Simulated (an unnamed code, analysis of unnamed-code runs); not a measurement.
## Charge state +1 of V_S (site 2) in SrAl2S4 (Cccm)

One charge state (+1) of a vacancy in SrAl2S4 (Cccm), run in a cell of 56 host atoms with 1 S taken out.

Method: plane-wave PAW DFT, LDA; relaxation and single points of a defect supercell at fixed charge in a uniform background, in the unnamed code.

## Step 1: Set-up

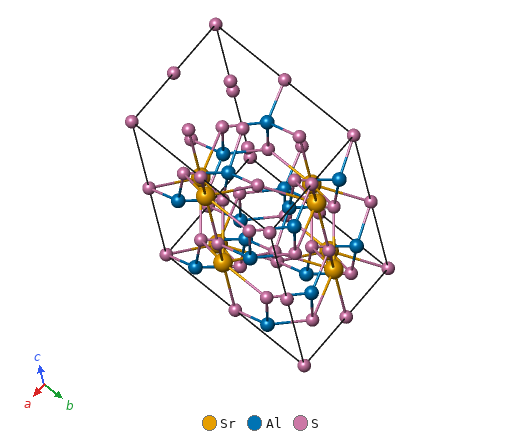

Start, viewed slightly off an axis; strontium orange, aluminium blue, sulfur pink. Bonds to atoms that aren't drawn are left out. Some periodic images of atoms are drawn too.

The cell holds 55 atoms: 8 Sr, 16 Al and 31 S. Cell: a = 14.481 Å, b = 11.830 Å, c = 11.780 Å, α = 75.7°, β = 52.3°, γ = 52.0°. It derives from SrAl2S4 (space group Cccm). Nearest the centre at fractional (0.417, 0.417, 0.833): Al14 at 2.25 Å, Al12 at 2.25 Å, Sr8 at 3.07 Å, Sr6 at 3.07 Å, S49 at 3.40 Å, S52 at 3.40 Å, S48 at 3.42 Å, S28 at 3.72 Å. The cell carries charge +1.

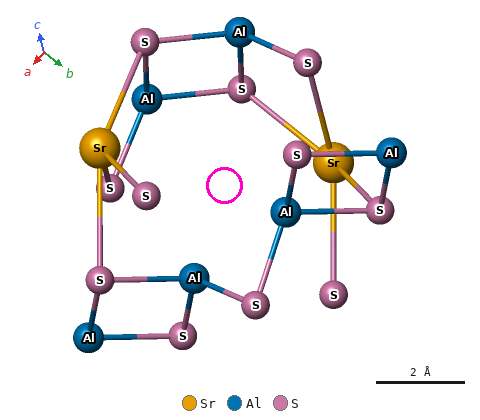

The atoms within 5 Å of the centre. A ring marks the centre wherever it is empty.

The host's dielectric constants go in as inputs: (5.15, 4.65, 4.64) for the electrons alone, (9.32, 8.46, 7.92) with the ions, from a response run on this crystal (DFPT, PBEsol) at that run's own cell.

The cell's shortest repeat is 11.7 Å.

Spin is on, and the cell's moment is fixed at 1 μB.

## Step 2: Relaxing the atoms, LDA

Random displacements of about 0.08 Å break the site symmetry at the start, so that the relaxation can reach a distorted minimum if there is one. Forces are taken at the zone centre alone. The cell holds 1 electron fewer than the neutral one, with a uniform background that keeps it neutral on the whole. The electron count is odd, so at least one spin is unpaired; this run locks the moment at 1 μB.

qp1_M1.relax_smeared/input.yaml reads:

```yaml
crystal:
  lattice:
    - [0.0, 10.21102076, 10.2684208]
    - [5.87365829, 0.0, 10.2684208]
    - [5.87365829, 10.21102076, 0.0]
  atoms:
    - { symbol: Sr, position: [0.375, 0.875, 0.125] }
    - { symbol: Sr, position: [0.375, 0.875, 0.625] }
    - { symbol: Sr, position: [0.875, 0.375, 0.125] }
    - { symbol: Sr, position: [0.875, 0.375, 0.625] }
    - { symbol: Sr, position: [0.125, 0.625, 0.375] }
    - { symbol: Sr, position: [0.125, 0.625, 0.875] }
    - { symbol: Sr, position: [0.625, 0.125, 0.375] }
    - { symbol: Sr, position: [0.625, 0.125, 0.875] }
    - { symbol: Al, position: [0.11832645, 0.88167355, 0.11964628] }
    - { symbol: Al, position: [0.11832645, 0.88167355, 0.61964628] }
    - { symbol: Al, position: [0.61832645, 0.38167355, 0.11964628] }
    - { symbol: Al, position: [0.61832645, 0.38167355, 0.61964628] }
    - { symbol: Al, position: [0.38167355, 0.61832645, 0.38035372] }
    - { symbol: Al, position: [0.38167355, 0.61832645, 0.88035372] }
    - { symbol: Al, position: [0.88167355, 0.11832645, 0.38035372] }
    - { symbol: Al, position: [0.88167355, 0.11832645, 0.88035372] }
    - { symbol: Al, position: [0.36964628, 0.13035372, 0.36832645] }
    - { symbol: Al, position: [0.36964628, 0.13035372, 0.86832645] }
    - { symbol: Al, position: [0.86964628, 0.63035372, 0.36832645] }
    - { symbol: Al, position: [0.86964628, 0.63035372, 0.86832645] }
    - { symbol: Al, position: [0.13035372, 0.36964628, 0.13167355] }
    - { symbol: Al, position: [0.13035372, 0.36964628, 0.63167355] }
    - { symbol: Al, position: [0.63035372, 0.86964628, 0.13167355] }
    - { symbol: Al, position: [0.63035372, 0.86964628, 0.63167355] }
    - { symbol: S, position: [0.32436293, 0.67563707, 0.09183221] }
    - { symbol: S, position: [0.32436293, 0.67563707, 0.59183221] }
    - { symbol: S, position: [0.82436293, 0.17563707, 0.09183221] }
    - { symbol: S, position: [0.82436293, 0.17563707, 0.59183221] }
    - { symbol: S, position: [0.17563707, 0.82436293, 0.40816779] }
    - { symbol: S, position: [0.17563707, 0.82436293, 0.90816779] }
    - { symbol: S, position: [0.67563707, 0.32436293, 0.40816779] }
    - { symbol: S, position: [0.67563707, 0.32436293, 0.90816779] }
    - { symbol: S, position: [0.34183221, 0.15816779, 0.07436293] }
    - { symbol: S, position: [0.34183221, 0.15816779, 0.57436293] }
    - { symbol: S, position: [0.84183221, 0.65816779, 0.07436293] }
    - { symbol: S, position: [0.84183221, 0.65816779, 0.57436293] }
    - { symbol: S, position: [0.15816779, 0.34183221, 0.42563707] }
    - { symbol: S, position: [0.15816779, 0.34183221, 0.92563707] }
    - { symbol: S, position: [0.65816779, 0.84183221, 0.42563707] }
    - { symbol: S, position: [0.65816779, 0.84183221, 0.92563707] }
    - { symbol: S, position: [0.4166981, 0.9166981, 0.3333019] }
    - { symbol: S, position: [0.4166981, 0.9166981, 0.8333019] }
    - { symbol: S, position: [0.9166981, 0.4166981, 0.3333019] }
    - { symbol: S, position: [0.9166981, 0.4166981, 0.8333019] }
    - { symbol: S, position: [0.0833019, 0.0833019, 0.1666981] }
    - { symbol: S, position: [0.0833019, 0.0833019, 0.6666981] }
    - { symbol: S, position: [0.5833019, 0.5833019, 0.1666981] }
    - { symbol: S, position: [0.5833019, 0.5833019, 0.6666981] }
    - { symbol: S, position: [0.0833019, 0.5833019, 0.1666981] }
    - { symbol: S, position: [0.0833019, 0.5833019, 0.6666981] }
    - { symbol: S, position: [0.5833019, 0.0833019, 0.1666981] }
    - { symbol: S, position: [0.5833019, 0.0833019, 0.6666981] }
    - { symbol: S, position: [0.4166981, 0.4166981, 0.3333019] }
    - { symbol: S, position: [0.4166981, 0.4166981, 0.8333019] }
    - { symbol: S, position: [0.9166981, 0.9166981, 0.3333019] }
    - { symbol: S, position: [0.9166981, 0.9166981, 0.8333019] }
  supercell: [1, 1, 1]
  defects: [{ vacancy: 53 }]
total_charge: 1
basis:
  ecutwfc: 420
  xc_grid: 2
hamiltonian:
  xc: lda
kpoints:
  mp_grid: { grid: [1, 1, 1] }
magnetization:
  spin_polarized: true
  initial_magnetization: 1
  spin_locking: { lock_magnetization: hard }
scf:
  occupations: { method: fermi_dirac, width: 0.01 }
  max_iter: 80
output:
  forces: true
  charged_corrections: { epsilon: [5.15, 4.65, 4.64], static_epsilon: [9.32, 8.46, 7.92] }
relax:
  f_tol: 0.01
  max_steps: 80
  random_displacement: { amplitude: 0.08, seed: 7 }
checkpoint:
  write: "../qp1_M1.relax_smeared.run"
  compress: false
  write_wavefunctions: true
  write_every: 100000
```

Command:

```console
$ dft run input.yaml --threads 4 --pin off --max-ram 7536MiB --backend cpu --events-out ev --progress --plain --runs-dir out
```

Numbers of over 12 decimals in the logs are rounded to 6 here.

What it wrote:

```text
[... repeated set-up lines and file paths are left out, and long positions are rounded to six places ...]
Engine: dft, x86_64-unknown-linux-gnu
Pseudopotentials: kind: paw
Pseudopotential: Sr, paw, valence charge 10, recommended cutoff 420 eV (normal), Sr.paw
Pseudopotential: Al, paw, valence charge 3, recommended cutoff 420 eV (normal), Al.paw
Pseudopotential: S, paw, valence charge 6, recommended cutoff 420 eV (normal), S.paw
Functional definition: SPW92
  exchange = slater_x
  correlation = pw_c
Crystal: 55 atoms, lattice volume = 1231.719 Å³
Basis set: ecut = 420 eV, 24079 PW (Γ), exchange–correlation on 200×160×160 points (8 copies of the dense FFT grid, shifted against one another)
Bands: 212, of which v1, the nominal top of the filled ones, is band 157 counted from 1 (156 counted from 0)
Symmetry: 1 space group operations
k-points: 1
Non-local potential: Sr, projectors of the file, l = 0: 3, l = 1: 2, l = 2: 2
Non-local potential: Al, projectors of the file, l = 0: 2, l = 1: 2, l = 2: 1
Non-local potential: S, projectors of the file, l = 0: 2, l = 1: 2, l = 2: 2
PAW form: soft (Blöchl's): semilocal exchange-correlation on the pseudo side does not see the compensation charge
PAW frozen core: Sr, regenerated for the run's functional, and the local potential with it (the file was generated under x = pbe(κ = 0.804, μ = 0.219515), c = pbe(β = 0.066725))
PAW frozen core: Al, regenerated for the run's functional, and the local potential with it (the file was generated under x = pbe(κ = 0.804, μ = 0.219515), c = pbe(β = 0.066725))
PAW frozen core: S, regenerated for the run's functional, and the local potential with it (the file was generated under x = pbe(κ = 0.804, μ = 0.219515), c = pbe(β = 0.066725))
PAW one-centre angular grid: Sr, 110 points (default); XC on 64 Gauss nodes
PAW one-centre angular grid: Al, 110 points (default); XC on 64 Gauss nodes
PAW one-centre angular grid: S, 110 points (default); XC on 64 Gauss nodes
Initial density: superposition of atomic densities (chi_scale 0.1, normalization cell, long waves kept (reshape's long-wave potential 0.10 eV rms))
Starting moments: Σ|m| = 1 μB on 55 of 55 sites
Initial wavefunctions: pseudopotential atomic-orbital guess
Functional: x = slater, c = lda
SCF iter   1: F=—  HF=-62814.770018 eV  |F-HF|=—  |Δ(HF+E_count)|=         —  Δρ=2.01e-2 (↑1.95e-2 ↓2.01e-2)  dr2=3.46e1  dr2_m=4.37e-2  M=1.000 μB ∫|m|=1.014 μB  β_m=0.30  ethr=3.10e-3  ⟨swp⟩=8.0  Hψ=2340  notcnv=0  defer=67
preconditioner: auto → Resta (q_TF=auto, 2.171 Å⁻¹)  ε∞=4.3  [insulator: Δε(μ)=1.330 eV  Ē_g=9.232 eV  σ=0.010 eV  W_gap=1.00  n_scr=192 (ndim 8)  ℏωp=16.7 eV  f_vac=0.000  D(μ)=0.00/eV (n_scr^D=0)  ε∞_Penn≈4.3]
spin=Collinear: Resta preconditioning applied to the charge; magnetization (m = ρ↑ − ρ↓) channel mixes plain (no charge-response kernel on spin).
SCF iter   2: F=—  HF=-62807.593459 eV  |F-HF|=—  |Δ(HF+E_count)|=    7.18e0  Δρ=1.41e-2 (↑1.37e-2 ↓1.41e-2)  dr2=1.76e1  dr2_m=2.53e-2  M=1.000 μB ∫|m|=1.014 μB  β_m=0.65  ethr=3.10e-3  ⟨swp⟩=4.0  Hψ=803  notcnv=0  defer=101
SCF iter   3: F=—  HF=-62800.429935 eV  |F-HF|=—  |Δ(HF+E_count)|=    7.16e0  Δρ=2.31e-3 (↑2.30e-3 ↓2.31e-3)  dr2=3.40e-1  dr2_m=2.20e-4  M=1.000 μB ∫|m|=1.035 μB  β_m=0.82  ethr=3.10e-3  ⟨swp⟩=5.0  Hψ=912  notcnv=0  defer=100
SCF iter   4: F=—  HF=-62800.374137 eV  |F-HF|=—  |Δ(HF+E_count)|=   5.58e-2  Δρ=4.53e-4 (↑4.53e-4 ↓4.34e-4)  dr2=1.65e-2  dr2_m=1.44e-5  M=1.000 μB ∫|m|=1.040 μB  β_m=0.91  ethr=1.09e-4  ⟨swp⟩=4.5  Hψ=684  notcnv=0  defer=96
SCF iter   5: F=—  HF=-62800.377365 eV  |F-HF|=—  |Δ(HF+E_count)|=   3.23e-3  Δρ=1.49e-4 (↑1.43e-4 ↓1.49e-4)  dr2=2.74e-3  dr2_m=2.09e-6  M=1.000 μB ∫|m|=1.036 μB  β_m=0.96  ethr=5.26e-6  ⟨swp⟩=3.0  Hψ=576  notcnv=0  defer=96
SCF iter   6: F=—  HF=-62800.378133 eV  |F-HF|=—  |Δ(HF+E_count)|=   7.68e-4  Δρ=6.95e-5 (↑6.56e-5 ↓6.95e-5)  dr2=6.25e-4  dr2_m=5.55e-7  M=1.000 μB ∫|m|=1.036 μB  β_m=0.94  ethr=8.75e-7  ⟨swp⟩=2.0  Hψ=583  notcnv=0  defer=96
SCF iter   7: F=—  HF=-62800.379343 eV  |F-HF|=—  |Δ(HF+E_count)|=   1.21e-3  Δρ=1.64e-5 (↑1.61e-5 ↓1.64e-5)  dr2=2.68e-5  dr2_m=4.72e-8  M=1.000 μB ∫|m|=1.036 μB  β_m=0.97  ethr=2.00e-7  ⟨swp⟩=2.0  Hψ=636  notcnv=0  defer=96
SCF iter   8: F=—  HF=-62800.379352 eV  |F-HF|=—  |Δ(HF+E_count)|=   8.97e-6  Δρ=5.63e-6 (↑5.59e-6 ↓5.63e-6)  dr2=3.02e-6  dr2_m=1.08e-9  M=1.000 μB ∫|m|=1.036 μB  β_m=0.94  ethr=8.57e-9  ⟨swp⟩=2.0  Hψ=617  notcnv=0  defer=96
SCF iter   9: F=-62800.379352 eV  HF=-62800.379352 eV  |F-HF|=8.53e-8  |Δ(HF+E_count)|=   8.05e-8  Δρ=1.49e-6 (↑1.46e-6 ↓1.49e-6)  dr2=1.98e-7  dr2_m=2.68e-10  M=1.000 μB ∫|m|=1.036 μB  ethr=7.99e-10  ⟨swp⟩=3.5  Hψ=1059  notcnv=0
SCF 1 converged in 9 iterations: F = -62800.379352 eV  dr2 = 1.98e-7
  greatest PAW one-centre occupation: 0.986 electrons in one spin orbital (limit 2), on the Sr atom at site 5 (counted from 0), in its partial waves of l = 0
relax step   1: F+E_penalty+E_count = -62800.37935162 eV  Δ(F+E_penalty+E_count) = +0.000e0 eV  max|allowed force component| = 1.691e0 eV/Å  Δτ_max = 0.0000 Å  (9 SCF iters, dr2 threshold 2.50e-6 eV, accepted)
[... the SCF cycles and remarks between the steps are left out from here to the last step ...]
relax step   2: F+E_penalty+E_count = -62801.76866149 eV  Δ(F+E_penalty+E_count) = -1.389e0 eV  max|allowed force component| = 9.963e-1 eV/Å  Δτ_max = 0.1989 Å  (6 SCF iters, dr2 threshold 1.00e-4 eV, accepted)
relax step   3: F+E_penalty+E_count = -62802.04553275 eV  Δ(F+E_penalty+E_count) = -2.769e-1 eV  max|allowed force component| = 1.097e-1 eV/Å  Δτ_max = 0.1283 Å  (5 SCF iters, dr2 threshold 6.20e-5 eV, accepted)
relax step   4: F+E_penalty+E_count = -62802.05383817 eV  Δ(F+E_penalty+E_count) = -8.305e-3 eV  max|allowed force component| = 7.269e-2 eV/Å  Δτ_max = 0.0481 Å  (6 SCF iters, dr2 threshold 7.52e-7 eV, accepted)
relax step   5: F+E_penalty+E_count = -62802.05667442 eV  Δ(F+E_penalty+E_count) = -2.836e-3 eV  max|allowed force component| = 6.970e-3 eV/Å  Δτ_max = 0.0260 Å  (6 SCF iters, dr2 threshold 3.30e-7 eV, accepted)
iter 1 solved again at ethr=1.31e-11 eV; its pass at ethr=3.10e-3 eV (dr2=4.09e-8 eV) is discarded
SCF iter   1: F=—  HF=-62802.056674 eV  |F-HF|=—  |Δ(HF+E_count)|=         —  Δρ=6.25e-7 (↑6.25e-7 ↓5.99e-7)  dr2=4.08e-8  dr2_m=3.38e-11  M=1.000 μB ∫|m|=1.032 μB  β_m=0.30  ethr=1.31e-11  ⟨swp⟩=1.0  Hψ=1178  notcnv=0  defer=97
SCF iter   2: F=-62802.056674 eV  HF=-62802.056674 eV  |F-HF|=1.10e-9  |Δ(HF+E_count)|=  4.37e-10  Δρ=4.40e-7 (↑4.40e-7 ↓4.27e-7)  dr2=2.03e-8  dr2_m=2.07e-11  M=1.000 μB ∫|m|=1.032 μB  ethr=1.30e-11  ⟨swp⟩=3.0  Hψ=926  notcnv=0
SCF 6 converged in 2 iterations: F = -62802.056674 eV  dr2 = 2.03e-8
relax step   6: F+E_penalty+E_count = -62802.05667443 eV  Δ(F+E_penalty+E_count) = -8.891e-9 eV  max|allowed force component| = 6.967e-3 eV/Å  Δτ_max = 0.0000 Å  (2 SCF iters, accepted)
NSCF: frozen V_eff on 1 k-points
the band table was solved once a step of the walk had ended and its energy, with any forces and stress, was formed, with the checks that follow a solve (2089 applications of the Hamiltonian). They found nothing against the state; [...]
SCF converged after 2 iterations
Magnetization: 1.0000 μB (157.0000 up, 156.0000 down)
Absolute magnetization: 1.0344 μB (∫|ρ↑−ρ↓|, with the PAW one-centre terms)
Spin contamination: 0.0018 ħ² per cell (⟨S²⟩ above its minimum at these occupations)
Per-site moments (μB) at R_I (Å): [(0.000981815, 1.241448), (0.00059323, 1.235381), (0.000985271, 1.241256), [... 52 left out ...]
Free energy (F): -62802.056674 eV
Harris-Foulkes:  -62802.056674 eV  (|F-HF|=1.10e-9)
Internal energy: -62802.056674 eV  (E = F + TS)
E sigma→0 (E₀):  -62802.056674 eV
Fermi energy:    5.648791 (↑ 6.538043, ↓ 5.262011) eV
--- Per-component energies (eV) ---
  E_band       = -963.221359
  E_kinetic    = 5700.558881
  E_local      = -10357.326262  (includes V_loc(G=0)·N_el)
  E_nonlocal   = 2730.093343
  E_hartree    = 3028.313139
  E_xc         = -5006.579216
  E_vxc        = -4509.908962  (∫ρ·V_xc dr)
  E_paw        = -45504.596039  (= ΣΔE_a)
  E_vpaw       = -583.266273  (= ΣTr[D̂ρ^β])
  E_aug_tail   = -0.000032  (compensation charges beyond the density's cutoff)
  E_ewald      = -13400.514161
  E_core_change = 7.993671  (= ΣΔE_core)
  E_smearing   = -0.000000  (= −TS)
  E_closure    = 0.000000  (closes the sum)
  E_deformation_potential = 12.559139  (in the stress; not in F)
  Σ components = -62802.056674   (vs F -62802.056674, Δ=0.00e0)
--- Forces (eV/Å), atoms counted from 1 ---
  atom   1  Sr    -0.00161709    -0.00211120    -0.00135541
  atom   2  Sr    -0.00087339     0.00012641     0.00200874
  [... 3 atoms left out ...]
  atom   6  Sr    -0.00259927     0.00383079    -0.00459645
  [... 1 atom left out ...]
  atom   8  Sr     0.00283152    -0.00485575    -0.00571861
  [... 3 atoms left out ...]
  atom  12  Al    -0.00096574    -0.00686847     0.00516537
  [... 1 atom left out ...]
  atom  14  Al     0.00193441     0.00671372    -0.00099700
  [... 6 atoms left out ...]
  atom  21  Al    -0.00153017     0.00150620     0.00064772
  [... 6 atoms left out ...]
  atom  28  S      0.00595075    -0.00119537     0.00282526
  [... 1 atom left out ...]
  atom  30  S     -0.00462295     0.00058937     0.00222806
  [... 17 atoms left out ...]
  atom  48  S      0.00096503     0.00082298    -0.00244497
  atom  49  S      0.00133365     0.00052144     0.00054561
  [... 2 atoms left out ...]
  atom  52  S     -0.00153502    -0.00018313    -0.00136949
  [... 3 atoms left out ...]
  max |Σ_I F_I| component: 1.80e-5 eV/Å
--- Charged-cell corrections in eV (Makov–Payne, q = +1.000 e, ε = [9.320, 8.460, 7.920]) ---
  F (periodic)     = -62802.056674  (uncorrected; the corrections below are reported, never added to it)
  E_corr1          = +0.226028  (monopole, q²α_M/2ε̄L, of the cell on which ε is isotropic)
  F Makov-Payne    = -62801.830646  (F + E_corr1; no measured alignment; for a localised charge, not one spread in a band: unchecked)
  no potential alignment in this run, which stands beside a crystal: run the host's input off dft write-host-input, and read the two finished runs by dft place-levels (neither reads a slab, a wire or a sheet, whose cell leaves a vacuum)
--- Band table (eV) ---
  k-point 0 ↑: bands = ["-28.9507", "-28.9491", "-28.8047", "-28.8039", [... 204 left out ...] "10.6875", "10.7224", "10.7365", "10.7392"]
  k-point 0 ↓: bands = ["-28.9483", "-28.9467", "-28.8044", "-28.8036", [... 204 left out ...] "10.6983", "10.7285", "10.7468", "10.7478"]
--- Relaxed structure (6 steps of the walk, 6 accepted, 0 SCFs on fresh bases) ---
  F+E_penalty+E_count = -62802.05667443 eV   max|allowed force component| = 6.967e-3 eV/Å
  atoms:
    - { symbol: Sr, position: [0.372580, 0.877311, 0.127039] }
    - { symbol: Sr, position: [0.371655, 0.880715, 0.623436] }
    [... 3 atoms left out ...]
    - { symbol: Sr, position: [0.109328, 0.635924, 0.882039] }
    [... 1 atom left out ...]
    - { symbol: Sr, position: [0.633823, 0.111493, 0.872979] }
    [... 3 atoms left out ...]
    - { symbol: Al, position: [0.622983, 0.390004, 0.612381] }
    [... 1 atom left out ...]
    - { symbol: Al, position: [0.388085, 0.625408, 0.874732] }
    [... 6 atoms left out ...]
    - { symbol: Al, position: [0.129739, 0.370854, 0.131313] }
    [... 6 atoms left out ...]
    - { symbol: S, position: [0.816160, 0.180975, 0.596539] }
    [... 1 atom left out ...]
    - { symbol: S, position: [0.178968, 0.818300, 0.906512] }
    [... 17 atoms left out ...]
    - { symbol: S, position: [0.587329, 0.589212, 0.661666] }
    - { symbol: S, position: [0.085199, 0.583832, 0.163830] }
    [... 2 atoms left out ...]
    - { symbol: S, position: [0.581626, 0.087365, 0.667434] }
    [... 3 atoms left out ...]
```

The job ended after 32 s (4 threads of Intel Xeon 6975P-C (Granite Rapids), shared host; peak memory 1.8 GiB).

Relaxation path:

| step | energy less that of the first step (eV) | largest force component (eV/Å) |
| --- | --- | --- |
| 1 | 0.0000 | 1.6909 |
| 2 | -1.3893 | 0.9963 |
| 3 | -1.6662 | 0.1097 |
| 4 | -1.6745 | 0.0727 |
| 5 | -1.6773 | 0.0070 |
| 6 | -1.6773 | 0.0070 |

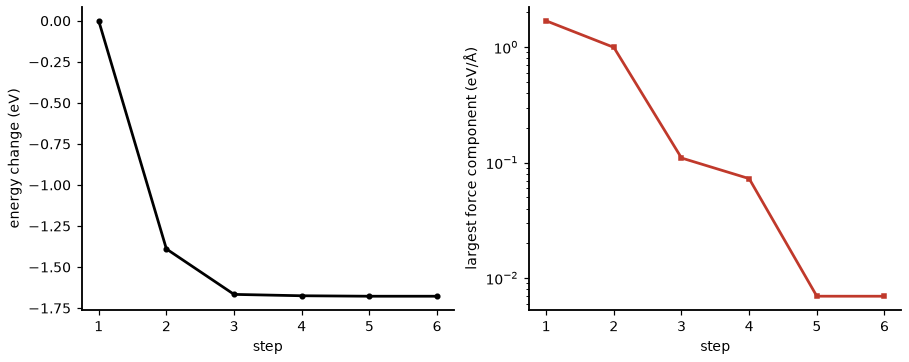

Energy and largest force along the relaxation.

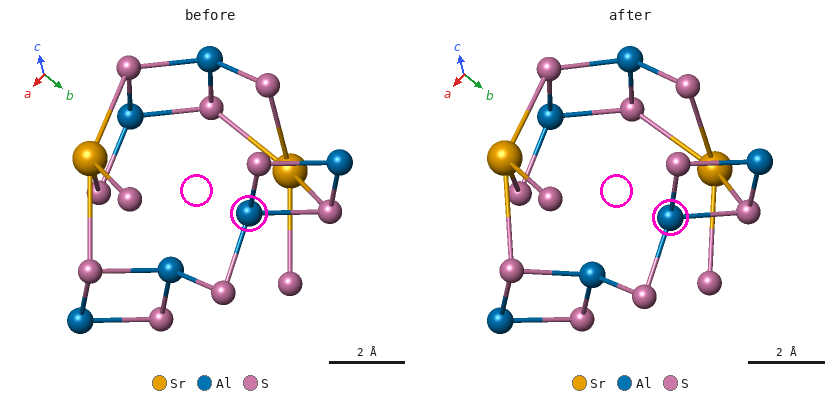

Before and after: the atoms that start within 5 Å of the centre. Al14, which moves most, is ringed if it is among them. A ring with no atom in it marks the empty centre.

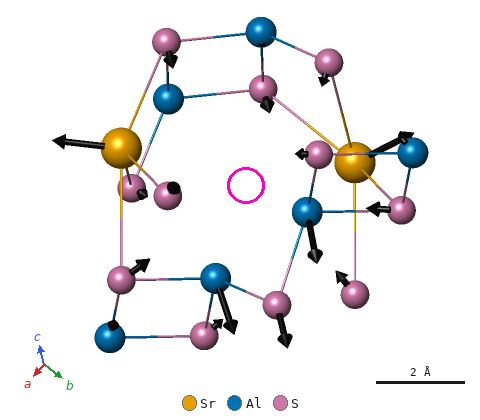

Displacements in the relaxation from the typed sites near the centre, exaggerated, the mean shift taken out; the longest in the cell stands for 0.14 Å. A ring marks the centre wherever it is empty.

The atoms that moved most (Å, from the sites as typed, ahead of the random displacement, the mean shift of all atoms taken out):

| atom | dx | dy | dz | length |
| --- | --- | --- | --- | --- |
| Al14 | 0.001 | 0.018 | 0.142 | 0.143 |
| Al12 | -0.001 | -0.017 | 0.136 | 0.138 |
| Sr6 | 0.098 | -0.079 | -0.046 | 0.134 |
| Sr8 | -0.098 | 0.079 | -0.045 | 0.134 |
| S48 | -0.002 | -0.001 | 0.105 | 0.105 |
| S28 | 0.052 | -0.026 | -0.026 | 0.064 |
| S30 | -0.052 | 0.027 | -0.025 | 0.064 |
| Sr2 | 0.017 | -0.041 | 0.027 | 0.052 |

The largest force component ends at 0.0070 eV/Å, within the tolerance of 0.01 eV/Å. The energy fell by 1.68 eV, counted from the randomly displaced start.

The atoms nearest to the centre after the run:

| atom | distance (Å) |
| --- | --- |
| Al12 | 2.353 |
| Al14 | 2.366 |
| Sr8 | 3.182 |
| Sr6 | 3.205 |
| S52 | 3.363 |
| S49 | 3.375 |
| S48 | 3.524 |
| S28 | 3.645 |
| S30 | 3.665 |

(Continued in part 2 of 2.)

[Logs are printed without paths, hosts, clocks, repeated set-up lines and the standing remarks that a program may print on its own settings, such as how far it seeks lower states.]

[Hosts, paths, dates, database ids (printed as entryN), source tags and the programs' standing remarks are cut or masked in the printed files.]

[A defect's name tells the site on which it was built; relaxed atoms can leave that site.]

[For some hosts the program warned that the k-mesh of the response run may be too coarse for force constants and the static dielectric constant; such warnings are not shown here.]
